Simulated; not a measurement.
## Single-point calculation of CH$_{2}$BO (charge +1)

The run: single-point calculation of CH$_{2}$BO, charge +1, SMILES B#C[OH2+]. Method and program: RKS r2SCAN-D4/def2-TZVPP.

The geometry is a minimum found at another level. The geometry comes from this level: PBE0-D4/def2-TZVP.

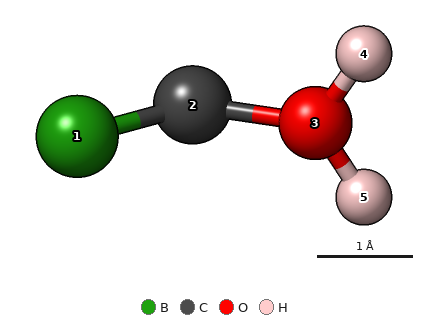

Fig. 1: The structure (ball-and-stick view, seen at a tilt; atoms are numbered from 1 in the order of the input).

Input:
```yaml
crystal:
  periodic: [false, false, false]
  atoms:
    - {symbol: B, position_ang: [-1.910815, 0.317062, -0.404432]}
    - {symbol: C, position_ang: [-0.555856, -0.101242, -0.650355]}
    - {symbol: O, position_ang: [0.517344, -0.054432, 0.195970]}
    - {symbol: H, position_ang: [1.160558, 0.684995, 0.151353]}
    - {symbol: H, position_ang: [0.788780, -0.846374, 0.707464]}
basis:
  gaussian: {orbitals: def2-TZVPP}
total_charge: 1
hamiltonian: {xc: r2scan, dispersion: d4}
```

Machine: 2 threads of Arm Neoverse V1, 23 GiB of memory available, shared host.

Launch command:
```bash
dft run in.yaml --threads 2 --pin off --events-out ev --progress --plain --max-ram 4352MiB
```

The program's output:
```
Functional definition: r2SCAN
  name "r2SCAN"
  cite "Furness, Kaplan, Ning, Perdew & Sun, J. Phys. Chem. Lett. 11, 8208 (2020) doi:10.1021/acs.jpclett.0c02405"
  cite "Furness, Kaplan, Ning, Perdew & Sun, J. Phys. Chem. Lett. 11, 9248 (2020) doi:10.1021/acs.jpclett.0c03077"
  parent r2scan
  parameter k0 = 0.174
  parameter k1 = 0.065
  parameter a1 = 4.9479
  exchange = r2scan_x(k0 = k0, k1 = k1, a1 = a1)
  correlation = r2scan_c
618 factors; their error is unknown
mean field evaluation 1: about -3747.5128 eV, gradient 1.1e2 eV
mean field evaluation 2: about -3567.6489 eV, gradient 2.3e2 eV
mean field evaluation 4: about -3769.3305 eV, gradient 4.3e1 eV
mean field evaluation 8: about -3775.7216 eV, gradient 2.9e0 eV
mean field evaluation 16: about -3775.7506 eV, gradient 9.4e-4 eV
mean field -3775.75062043 eV, -138.7562760053 hartree, gradient 5.2e-6 eV, S^2 0.000000; 1 other end points of the search recorded, 0 dependent functions left out
reference -3775.75063113 eV, -138.7562763983 hartree; 10, 10 occupied and 111, 111 virtual orbitals, 618 factors
Total energy: -3775.76136136 eV, -138.7566707271 hartree
```

Summary:

```csv
quantity,value
outcome,converged
total energy,−3775.7614 eV
mean-field energy,−3775.7506 eV
dispersion energy,−0.0107 eV
SCF solution under orbital rotations,stable
wall time,1.9 s (CPU time 3.3 s)
peak memory,0.12 GiB
```
